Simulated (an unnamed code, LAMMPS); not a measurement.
## Site preference of Y in place of Zr in amorphous 86ZrO2-14SiO2 (mol %) (84 atoms)

At which site of amorphous 86ZrO2-14SiO2 (mol %) (84 atoms) does Y in place of Zr cost least, and what about the site decides it?

Method: Kohn-Sham DFT, PBE, PAW (set soft_2), plane waves, in the unnamed code.

### Step 1. Set-up

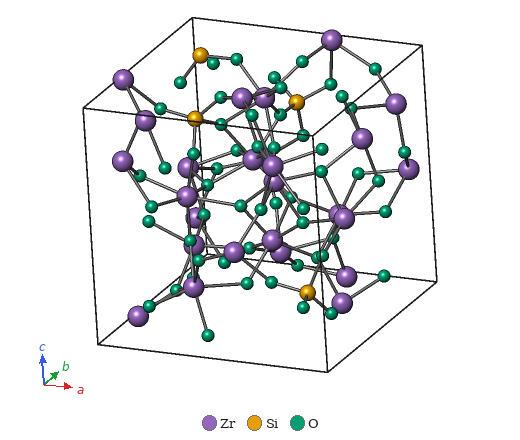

The starting structure, seen slightly off an axis (zirconium purple, silicon orange, oxygen teal). Bonds to atoms that aren't drawn are left out. Some periodic images of atoms are drawn too.

The cell holds 84 atoms: 24 Zr, 4 Si and 56 O. Cell: a = 10.403 Å, b = 10.403 Å, c = 10.403 Å, α = 90.0°, β = 90.0°, γ = 90.0°. 84 atoms (24 Zr, 4 Si, 56 O) placed at random at 4.72 g/cm³, melted at 5000 K for 10 ps at fixed volume with the Morse and Coulomb pair potential with partial charges (Pedone, Malavasi, Menziani, Cormack and Segre, J. Phys. Chem. B 110, 11780 (2006)). Quenched from 5000 K to 300 K at 50 K/ps and fixed volume, held 5 ps, then minimised at fixed cell.

What the set-up can't give: The quench rate of 50 K/ps is orders of magnitude faster than experiment, which tends to freeze in extra defects. The starting topology of bonds comes from the classical model, and needn't be the one that DFT or experiment would give. The Brillouin zone is sampled at Γ only, in a cell whose shortest periodic width is 10 Å.

### Step 2. Single point at the start

The forces at the start show how far the geometry lies from a minimum of this functional.

input.yaml reads:

```yaml
crystal:
  lattice:
    - [10.4028, 0.0, 0.0]
    - [0.0, 10.4028, 0.0]
    - [0.0, 0.0, 10.4028]
  atoms:
    - { symbol: Zr, position: [0.94964, 0.52872, 0.77941] }
    - { symbol: Zr, position: [0.54257, 0.31229, 0.9853] }
    - { symbol: Zr, position: [0.48615, 0.61935, 0.8636] }
    - { symbol: Zr, position: [0.18962, 0.51619, 0.24431] }
    - { symbol: Zr, position: [0.25538, 0.02963, 0.96488] }
    - { symbol: Zr, position: [0.32162, 0.22666, 0.19424] }
    - { symbol: Zr, position: [0.63025, 0.95099, 0.99682] }
    - { symbol: Zr, position: [0.28917, 0.97564, 0.448] }
    - { symbol: Zr, position: [0.91539, 0.3972, 0.48785] }
    - { symbol: Zr, position: [0.02247, 0.3212, 0.99896] }
    - { symbol: Zr, position: [0.94636, 0.84777, 0.80392] }
    - { symbol: Zr, position: [0.40216, 0.65331, 0.57892] }
    - { symbol: Zr, position: [0.74776, 0.13694, 0.79007] }
    - { symbol: Zr, position: [0.58316, 0.07952, 0.42809] }
    - { symbol: Zr, position: [0.70946, 0.76391, 0.33966] }
    - { symbol: Zr, position: [0.43792, 0.77158, 0.14773] }
    - { symbol: Zr, position: [0.07884, 0.15865, 0.72322] }
    - { symbol: Zr, position: [0.62735, 0.37972, 0.61803] }
    - { symbol: Zr, position: [0.08513, 0.71322, 0.48472] }
    - { symbol: Zr, position: [0.03253, 0.85922, 0.21052] }
    - { symbol: Zr, position: [0.55023, 0.48383, 0.32038] }
    - { symbol: Zr, position: [0.76782, 0.62495, 0.02602] }
    - { symbol: Zr, position: [0.91575, 0.98451, 0.47149] }
    - { symbol: Zr, position: [0.26184, 0.33695, 0.52751] }
    - { symbol: Si, position: [0.27279, 0.42892, 0.8222] }
    - { symbol: Si, position: [0.17485, 0.70492, 0.97327] }
    - { symbol: Si, position: [0.85171, 0.16385, 0.25589] }
    - { symbol: Si, position: [0.46414, 0.94283, 0.71756] }
    - { symbol: O, position: [0.46842, 0.78438, 0.72652] }
    - { symbol: O, position: [0.15632, 0.19712, 0.90559] }
    - { symbol: O, position: [0.62112, 0.49988, 0.96757] }
    - { symbol: O, position: [0.71653, 0.42936, 0.43515] }
    - { symbol: O, position: [0.62243, 0.86861, 0.1922] }
    - { symbol: O, position: [0.39443, 0.58881, 0.22884] }
    - { symbol: O, position: [0.26152, 0.79708, 0.54712] }
    - { symbol: O, position: [0.15096, 0.84611, 0.04124] }
    - { symbol: O, position: [0.66473, 0.14789, 0.99094] }
    - { symbol: O, position: [0.71925, 0.93307, 0.45005] }
    - { symbol: O, position: [0.9759, 0.83864, 0.60702] }
    - { symbol: O, position: [0.33556, 0.69769, 0.97872] }
    - { symbol: O, position: [0.24843, 0.54818, 0.49344] }
    - { symbol: O, position: [0.90442, 0.01328, 0.2575] }
    - { symbol: O, position: [0.34466, 0.99738, 0.78743] }
    - { symbol: O, position: [0.91917, 0.23325, 0.84467] }
    - { symbol: O, position: [0.46365, 0.98114, 0.56293] }
    - { symbol: O, position: [0.70128, 0.15392, 0.28686] }
    - { symbol: O, position: [0.59156, 0.99512, 0.78933] }
    - { symbol: O, position: [0.46707, 0.39266, 0.49087] }
    - { symbol: O, position: [0.55038, 0.54958, 0.68569] }
    - { symbol: O, position: [0.61006, 0.29056, 0.79622] }
    - { symbol: O, position: [0.20954, 0.12738, 0.55848] }
    - { symbol: O, position: [0.49863, 0.34344, 0.1854] }
    - { symbol: O, position: [0.83048, 0.68374, 0.83372] }
    - { symbol: O, position: [0.68175, 0.60646, 0.21555] }
    - { symbol: O, position: [0.01595, 0.47816, 0.33959] }
    - { symbol: O, position: [0.90144, 0.07476, 0.65213] }
    - { symbol: O, position: [0.18117, 0.35442, 0.11518] }
    - { symbol: O, position: [0.90646, 0.77704, 0.37106] }
    - { symbol: O, position: [0.31328, 0.57081, 0.74915] }
    - { symbol: O, position: [0.55435, 0.66318, 0.43416] }
    - { symbol: O, position: [0.98608, 0.57502, 0.58782] }
    - { symbol: O, position: [0.13495, 0.59874, 0.06896] }
    - { symbol: O, position: [0.08062, 0.70079, 0.84862] }
    - { symbol: O, position: [0.89769, 0.47999, 0.97076] }
    - { symbol: O, position: [0.20016, 0.07066, 0.15846] }
    - { symbol: O, position: [0.387, 0.43695, 0.92354] }
    - { symbol: O, position: [0.06851, 0.32282, 0.59792] }
    - { symbol: O, position: [0.59861, 0.74517, 0.98129] }
    - { symbol: O, position: [0.40257, 0.1251, 0.35514] }
    - { symbol: O, position: [0.25829, 0.34775, 0.33584] }
    - { symbol: O, position: [0.1439, 0.70938, 0.29356] }
    - { symbol: O, position: [0.91066, 0.24286, 0.14516] }
    - { symbol: O, position: [0.6597, 0.18463, 0.57786] }
    - { symbol: O, position: [0.38372, 0.86549, 0.31169] }
    - { symbol: O, position: [0.8876, 0.76715, 0.1006] }
    - { symbol: O, position: [0.39463, 0.18038, 0.01573] }
    - { symbol: O, position: [0.42868, 0.93139, 0.02946] }
    - { symbol: O, position: [0.81892, 0.41464, 0.66903] }
    - { symbol: O, position: [0.90779, 0.2029, 0.40463] }
    - { symbol: O, position: [0.09843, 0.93701, 0.39673] }
    - { symbol: O, position: [0.80882, 0.95921, 0.8928] }
    - { symbol: O, position: [0.11956, 0.4366, 0.84411] }
    - { symbol: O, position: [0.08865, 0.98162, 0.82352] }
    - { symbol: O, position: [0.30715, 0.32783, 0.71644] }
kpoints:
  mp_grid: { grid: [1, 1, 1] }
hamiltonian:
  xc: pbe
scf:
  occupations: { method: fermi_dirac, width: 0.025 }
output:
  forces: true
```

Run with:

```sh
> dft run input.yaml --threads 4 --pin off --max-ram 8192MiB --backend cpu --events-out ev --progress --plain --runs-dir out
```

Numbers of over 12 decimals in the logs are rounded to 6 here.

Output:

```text
[...]
Pseudopotentials: kind: paw
Pseudopotential: Zr, paw, valence charge 12, recommended cutoff 420 eV (normal), Zr.paw
Pseudopotential: Si, paw, valence charge 4, recommended cutoff 420 eV (normal), Si.paw
Pseudopotential: O, paw, valence charge 6, recommended cutoff 420 eV (normal), O.paw
[... 5 lines on functional and potentials left out ...]
Crystal: 84 atoms, lattice volume = 1125.773 Å³
Basis set: ecut = 420 eV, 22119 PW (Γ), exchange–correlation on 144×144×144 points (8 copies of the dense FFT grid, shifted against one another)
Bands: 404, of which v1, the nominal top of the filled ones, is band 320 counted from 1 (319 counted from 0)
Symmetry: 1 space group operations
Space group: P1 (ITA 1), of the structure as read, at distance tolerance 1.0e-4 Å
k-points: 1
[... 7 lines on functional and potentials left out ...]
Initial density: superposition of atomic densities (neutral atoms: chi_scale 0, normalization atom), corrected by the library's trained network
Initial wavefunctions: pseudopotential atomic-orbital guess
[...]
SCF iter   1: F=—  HF=-134857.445328 eV  |F-HF|=—  |Δ(HF+E_count)|=         —  Δρ=4.21e-3  dr2=1.67e-1  ethr=1.77e-3  ⟨swp⟩=6.0  Hψ=1494  notcnv=0  defer=47
preconditioner: auto → Resta (q_TF=auto, 2.483 Å⁻¹)  ε∞=3.9  [insulator: Δε(μ)=3.236 eV  Ē_g=15.846 eV  σ=0.025 eV  W_gap=1.00  n_scr=256 (ndim 8)  ℏωp=26.9 eV  f_vac=0.079  D(μ)=0.00/eV (n_scr^D=0)  ε∞_Penn≈3.9]
SCF iter   2: F=—  HF=-134857.423775 eV  |F-HF|=—  |Δ(HF+E_count)|=   2.16e-2  Δρ=2.21e-3  dr2=2.97e-2  ethr=2.60e-5  ⟨swp⟩=2.0  Hψ=795  notcnv=0  defer=74
SCF iter   3: F=—  HF=-134857.425550 eV  |F-HF|=—  |Δ(HF+E_count)|=   1.78e-3  Δρ=1.02e-3  dr2=8.48e-3  ethr=4.64e-6  ⟨swp⟩=2.0  Hψ=511  notcnv=0  defer=41
automatic band count: iteration 3 solves 371 bands in place of 404: the levels show a gap, and the empty bands left out lie too high to hold charge; the band table lists the bands solved (type scf.n_extra_bands for more)
SCF iter   4: F=—  HF=-134857.427759 eV  |F-HF|=—  |Δ(HF+E_count)|=   2.21e-3  Δρ=2.71e-4  dr2=8.20e-4  ethr=1.33e-6  ⟨swp⟩=2.0  Hψ=502  notcnv=0  defer=41
SCF iter   5: F=—  HF=-134857.428056 eV  |F-HF|=—  |Δ(HF+E_count)|=   2.97e-4  Δρ=1.72e-4  dr2=3.33e-4  ethr=1.28e-7  ⟨swp⟩=2.0  Hψ=552  notcnv=0  defer=41
[...]
SCF iter  10: F=—  HF=-134857.430561 eV  |F-HF|=—  |Δ(HF+E_count)|=   1.29e-7  Δρ=3.36e-6  dr2=1.29e-7  ethr=7.18e-11  ⟨swp⟩=2.0  Hψ=552  notcnv=0  defer=41
SCF iter  11: F=-134857.430561 eV  HF=-134857.430561 eV  |F-HF|=7.42e-9  |Δ(HF+E_count)|=   2.36e-8  Δρ=9.19e-7  dr2=1.22e-8  ethr=1.56e-11  ⟨swp⟩=4.0  Hψ=940  notcnv=0
SCF 1 converged in 11 iterations: F = -134857.430561 eV  dr2 = 1.22e-8
[...]
SCF converged after 11 iterations
Free energy (F): -134857.430561 eV
Harris-Foulkes:  -134857.430561 eV  (|F-HF|=7.42e-9)
Internal energy: -134857.430561 eV  (E = F + TS)
E sigma→0 (E₀):  -134857.430561 eV
Fermi energy:    9.510728 eV
--- Per-component energies (eV) ---
[...]
Σ components = -134857.430561   (vs F -134857.430561, Δ=0.00e0)
--- Forces (eV/Å), atoms counted from 1 ---
  atom   1  Zr    -0.67368894     0.32395254    -0.76029734
  atom   2  Zr    -0.18361931    -0.66400471     0.17016283
  atom   3  Zr     0.16984485    -0.87496541    -0.09959330
  atom   4  Zr    -0.66368938     0.28406932     0.14514551
[...]
atom  84  O      0.37562971    -1.96395302    -1.27697895
  max |Σ_I F_I| component: 5.71e-5 eV/Å
```

Elapsed: 41 s, on 4 threads of Intel Xeon at 2.50GHz (Skylake/Cascade Lake), shared host; peak memory 1.6 GiB; 86 s of CPU time.

The r.m.s. force at the start is 0.66 eV/Å.

### Step 3. Relaxation

The atoms are relaxed in the fixed cell, aiming at the force tolerance of the input.

input.yaml reads:

```yaml
crystal:
  lattice:
    - [10.4028, 0.0, 0.0]
    - [0.0, 10.4028, 0.0]
    - [0.0, 0.0, 10.4028]
  atoms:
    [... the 84 atom lines of step 2 ...]
kpoints:
  mp_grid: { grid: [1, 1, 1] }
hamiltonian:
  xc: pbe
scf:
  occupations: { method: fermi_dirac, width: 0.025 }
output:
  forces: true
relax:
  f_tol: 0.05
  max_steps: 150
```

Output:

```text
[...]
Crystal: 84 atoms, lattice volume = 1125.773 Å³
Basis set: ecut = 420 eV, 22119 PW (Γ), exchange–correlation on 144×144×144 points (8 copies of the dense FFT grid, shifted against one another)
Bands: 404, of which v1, the nominal top of the filled ones, is band 320 counted from 1 (319 counted from 0)
Symmetry: 1 space group operations
[...]
k-points: 1
[...]
SCF iter   1: F=—  HF=-134857.445328 eV  |F-HF|=—  |Δ(HF+E_count)|=         —  Δρ=4.21e-3  dr2=1.67e-1  ethr=1.77e-3  ⟨swp⟩=6.0  Hψ=1494  notcnv=0  defer=47
[...]
SCF iter   6: F=-134857.430548 eV  HF=-134857.430524 eV  |F-HF|=2.46e-5  |Δ(HF+E_count)|=   3.85e-5  Δρ=5.50e-5  dr2=3.61e-5  ethr=9.77e-9  ⟨swp⟩=2.0  Hψ=1229  notcnv=0
SCF 1 converged in 6 iterations: F = -134857.430548 eV  dr2 = 3.61e-5
[...]
relax step   1: F+E_penalty+E_count = -134857.43054839 eV  Δ(F+E_penalty+E_count) = +0.000e0 eV  max|allowed force component| = 2.697e0 eV/Å  Δτ_max = 0.0000 Å  (6 SCF iters, dr2 threshold 6.25e-5 eV, accepted)
[...]
relax step   2: F+E_penalty+E_count = -134858.92576938 eV  Δ(F+E_penalty+E_count) = -1.495e0 eV  max|allowed force component| = 1.599e0 eV/Å  Δτ_max = 0.1220 Å  (7 SCF iters, dr2 threshold 1.00e-4 eV, accepted)
[...]
relax step   3: F+E_penalty+E_count = -134859.59450802 eV  Δ(F+E_penalty+E_count) = -6.687e-1 eV  max|allowed force component| = 9.881e-1 eV/Å  Δτ_max = 0.0875 Å  (6 SCF iters, dr2 threshold 1.00e-4 eV, accepted)
relax step   4: F+E_penalty+E_count = -134860.04650305 eV  Δ(F+E_penalty+E_count) = -4.520e-1 eV  max|allowed force component| = 2.862e-1 eV/Å  Δτ_max = 0.2000 Å  (6 SCF iters, dr2 threshold 1.00e-4 eV, accepted)
relax step   5: F+E_penalty+E_count = -134860.17759461 eV  Δ(F+E_penalty+E_count) = -1.311e-1 eV  max|allowed force component| = 2.786e-1 eV/Å  Δτ_max = 0.2000 Å  (8 SCF iters, dr2 threshold 6.87e-6 eV, accepted)
relax step   6: F+E_penalty+E_count = -134860.21995317 eV  Δ(F+E_penalty+E_count) = -4.236e-2 eV  max|allowed force component| = 2.535e-1 eV/Å  Δτ_max = 0.2000 Å  (7 SCF iters, dr2 threshold 6.51e-6 eV, accepted)
relax step   7: F+E_penalty+E_count = -134860.25163296 eV  Δ(F+E_penalty+E_count) = -3.168e-2 eV  max|allowed force component| = 4.306e-1 eV/Å  Δτ_max = 0.1609 Å  (6 SCF iters, dr2 threshold 5.32e-5 eV, accepted)
relax step   8: F+E_penalty+E_count = -134860.32501020 eV  Δ(F+E_penalty+E_count) = -7.338e-2 eV  max|allowed force component| = 2.661e-1 eV/Å  Δτ_max = 0.1950 Å  (6 SCF iters, dr2 threshold 1.00e-4 eV, accepted)
relax step   9: F+E_penalty+E_count = -134860.32102290 eV  Δ(F+E_penalty+E_count) = +3.987e-3 eV  max|allowed force component| = 6.635e-1 eV/Å  Δτ_max = 0.1952 Å  (7 SCF iters, dr2 threshold 2.70e-5 eV, rejected (line search))
relax step  10: F+E_penalty+E_count = -134860.39890035 eV  Δ(F+E_penalty+E_count) = -7.389e-2 eV  max|allowed force component| = 1.709e-1 eV/Å  Δτ_max = 0.0976 Å  (9 SCF iters, accepted)
relax step  11: F+E_penalty+E_count = -134860.43633173 eV  Δ(F+E_penalty+E_count) = -3.743e-2 eV  max|allowed force component| = 1.484e-1 eV/Å  Δτ_max = 0.1000 Å  (6 SCF iters, dr2 threshold 1.12e-5 eV, accepted)
relax step  12: F+E_penalty+E_count = -134860.48335697 eV  Δ(F+E_penalty+E_count) = -4.703e-2 eV  max|allowed force component| = 1.614e-1 eV/Å  Δτ_max = 0.1463 Å  (7 SCF iters, dr2 threshold 9.08e-6 eV, accepted)
relax step  13: F+E_penalty+E_count = -134860.51597426 eV  Δ(F+E_penalty+E_count) = -3.262e-2 eV  max|allowed force component| = 3.166e-1 eV/Å  Δτ_max = 0.1953 Å  (7 SCF iters, dr2 threshold 1.96e-5 eV, accepted)
relax step  14: F+E_penalty+E_count = -134860.56309269 eV  Δ(F+E_penalty+E_count) = -4.712e-2 eV  max|allowed force component| = 9.632e-2 eV/Å  Δτ_max = 0.2000 Å  (6 SCF iters, dr2 threshold 1.00e-4 eV, accepted)
relax step  15: F+E_penalty+E_count = -134860.56707250 eV  Δ(F+E_penalty+E_count) = -3.980e-3 eV  max|allowed force component| = 1.538e-1 eV/Å  Δτ_max = 0.0643 Å  (9 SCF iters, accepted)
relax step  16: F+E_penalty+E_count = -134860.57166767 eV  Δ(F+E_penalty+E_count) = -4.595e-3 eV  max|allowed force component| = 7.967e-2 eV/Å  Δτ_max = 0.0513 Å  (9 SCF iters, accepted)
[...]
relax step  17: F+E_penalty+E_count = -134860.57425251 eV  Δ(F+E_penalty+E_count) = -2.585e-3 eV  max|allowed force component| = 3.396e-2 eV/Å  Δτ_max = 0.0276 Å  (9 SCF iters, accepted)
SCF converged after 9 iterations
Free energy (F): -134860.574253 eV
[...]
Internal energy: -134860.574253 eV  (E = F + TS)
E sigma→0 (E₀):  -134860.574253 eV
Fermi energy:    9.483905 eV
[...]
--- Forces (eV/Å), atoms counted from 1 ---
  atom   1  Zr    -0.01706406     0.01949880    -0.00094454
  atom   2  Zr     0.01675216    -0.00890364     0.01427983
  atom   3  Zr     0.01507353     0.01380604     0.00983452
  atom   4  Zr     0.00149076     0.01289982    -0.01799371
  atom   5  Zr     0.00485211    -0.01414017     0.02276566
  atom   6  Zr    -0.01408810    -0.01133580    -0.00659287
  atom   7  Zr     0.00202560    -0.02242420     0.02192774
  atom   8  Zr    -0.01146206    -0.01142100    -0.00906601
  atom   9  Zr    -0.01739156    -0.00566865    -0.00462261
  atom  10  Zr    -0.01835406    -0.00177897     0.01744760
  atom  11  Zr    -0.01636826     0.01816885    -0.00624059
  atom  12  Zr     0.00747686     0.01823429    -0.01559464
  atom  13  Zr     0.02471208    -0.02047230     0.01072147
  atom  14  Zr     0.00622968    -0.01045119     0.00219569
[...]
atom  83  O     -0.00031357     0.00623369    -0.00262015
  atom  84  O      0.01066996     0.00020472     0.00420104
  max |Σ_I F_I| component: 4.01e-5 eV/Å
--- Relaxed structure (17 steps of the walk, 16 accepted, 0 SCFs on fresh bases) ---
  F+E_penalty+E_count = -134860.57425251 eV   max|allowed force component| = 3.396e-2 eV/Å
  atoms:
    - { symbol: Zr, position: [0.952524, 0.541899, 0.779224] }
    - { symbol: Zr, position: [0.533879, 0.313510, 0.976885] }
    - { symbol: Zr, position: [0.482234, 0.623811, 0.860496] }
    - { symbol: Zr, position: [0.210100, 0.515889, 0.254839] }
[...]
- { symbol: O, position: [0.292548, 0.328361, 0.685517] }
```

It took 8.9 min on 4 threads; peak memory 1.6 GiB; 18 min of CPU time.

The relaxation converged after 17 steps, 3.14 eV below its start, with a largest force component of 0.034 eV/Å.

### Step 4. Single point at the relaxed geometry

One more single point at the end of the walk gives the fuller output and checks the residual forces.

input.yaml reads:

```yaml
crystal:
  lattice:
    - [10.4028, 0.0, 0.0]
    - [0.0, 10.4028, 0.0]
    - [0.0, 0.0, 10.4028]
  atoms:
    - { symbol: Zr, position: [0.95252, 0.5419, 0.77922] }
    - { symbol: Zr, position: [0.53388, 0.31351, 0.97689] }
    - { symbol: Zr, position: [0.48223, 0.62381, 0.8605] }
    - { symbol: Zr, position: [0.2101, 0.51589, 0.25484] }
    - { symbol: Zr, position: [0.25181, 0.03335, 0.96978] }
    - { symbol: Zr, position: [0.33452, 0.2162, 0.20064] }
    [... 72 atom lines left out ...]
    - { symbol: O, position: [0.90786, 0.18112, 0.41902] }
    - { symbol: O, position: [0.09608, 0.91815, 0.40341] }
    - { symbol: O, position: [0.80131, 0.95792, 0.90312] }
    - { symbol: O, position: [0.11897, 0.43868, 0.84003] }
    - { symbol: O, position: [0.08522, 0.9858, 0.84436] }
    - { symbol: O, position: [0.29255, 0.32836, 0.68552] }
kpoints:
  mp_grid: { grid: [1, 1, 1] }
hamiltonian:
  xc: pbe
scf:
  occupations: { method: fermi_dirac, width: 0.025 }
output:
  forces: true
  stress: true
  populations: true
  dos:
    method: { smearing: { sigma: 0.08 } }
    de: 0.1
    projected: { site_lists: { O: [O], Si: [Si], Zr: [Zr] } }
  eigenvalues: true
  write_density: true
  write_potential: true
  volumetric_format: npy
```

Output:

```text
[...]
Crystal: 84 atoms, lattice volume = 1125.773 Å³
Basis set: ecut = 420 eV, 22119 PW (Γ), exchange–correlation on 144×144×144 points (8 copies of the dense FFT grid, shifted against one another)
Bands: 404, of which v1, the nominal top of the filled ones, is band 320 counted from 1 (319 counted from 0)
Symmetry: 1 space group operations
[...]
k-points: 1
[...]
SCF iter   1: F=—  HF=-134860.575363 eV  |F-HF|=—  |Δ(HF+E_count)|=         —  Δρ=3.89e-3  dr2=1.41e-1  ethr=1.77e-3  ⟨swp⟩=6.0  Hψ=1475  notcnv=0  defer=50
[...]
SCF iter  11: F=-134860.574251 eV  HF=-134860.574251 eV  |F-HF|=7.16e-9  |Δ(HF+E_count)|=   3.73e-9  Δρ=7.87e-7  dr2=7.49e-9  ethr=1.56e-11  ⟨swp⟩=8.0  Hψ=2287  notcnv=0
SCF 1 converged in 11 iterations: F = -134860.574251 eV  dr2 = 7.49e-9
[...]
SCF converged after 11 iterations
Free energy (F): -134860.574251 eV
[...]
Internal energy: -134860.574251 eV  (E = F + TS)
E sigma→0 (E₀):  -134860.574251 eV
Fermi energy:    9.483869 eV
[...]
--- Forces (eV/Å), atoms counted from 1 ---
  atom   1  Zr    -0.01620728     0.01951182     0.00013027
  atom   2  Zr     0.01595248    -0.00835551     0.01342184
  atom   3  Zr     0.01521894     0.01359962     0.00895745
  atom   4  Zr     0.00150130     0.01274302    -0.01903677
  atom   5  Zr     0.00523000    -0.01437415     0.02264807
  atom   6  Zr    -0.01469871    -0.01110900    -0.00670238
  atom   7  Zr     0.00161962    -0.02282736     0.02216404
  atom   8  Zr    -0.01135050    -0.01273818    -0.00915414
  atom   9  Zr    -0.01715235    -0.00599888    -0.00418165
  atom  10  Zr    -0.01771435    -0.00140631     0.01743472
  atom  11  Zr    -0.01606525     0.01726905    -0.00624872
  atom  12  Zr     0.00862374     0.01765871    -0.01476498
  atom  13  Zr     0.02375848    -0.02051055     0.01057199
  atom  14  Zr     0.00646436    -0.01130112     0.00226569
[...]
atom  83  O     -0.00063878     0.00679246    -0.00303165
  atom  84  O      0.01017967     0.00025356     0.00342627
  max |Σ_I F_I| component: 3.50e-5 eV/Å
--- Stress (GPa, compression-positive) ---
       -1.912066      -0.976843       0.154760
       -0.976842      -0.564609       1.716673
        0.154760       1.716672      -0.912655
  P = ⅓ Tr σ = -1.1298 GPa (-11.298 kbar)
--- Band table (eV) ---
[...]
--- Löwdin populations: 84 sites ---
  site symbol       q [e]
     0     Zr     10.4937
     1     Zr     10.5021
     2     Zr     10.5153
[...]
83      O      6.7415
  spilling = 0.005338 (of n_electrons = 640.000000)
```

Wall time 78 s (4 threads); peak memory 1.6 GiB; 2.5 min of CPU time.

Read from the output:

```yaml
free_energy: -134860.5743 eV
free_energy_per_atom: -1605.4830 eV/atom
scf_cycles: 11
pressure: -1.13 GPa
r_m_s_force_component: 0.01041 eV/Å
longest_force: 0.04949 eV/Å
fermi_energy: 9.484 eV
spacing_of_highest_filled_and_lowest_empty_level: 3.588 eV
spilling_of_the_projection: 0.005338
```

(Part 1 of 3 ends here.)

[Logs are printed without paths, hosts, clocks, repeated set-up lines and the standing remarks that a program may print on its own settings, such as how far it seeks lower states.]

[Hosts, paths, dates, database ids (printed as entryN), source tags and the programs' standing remarks are cut or masked in the printed files.]
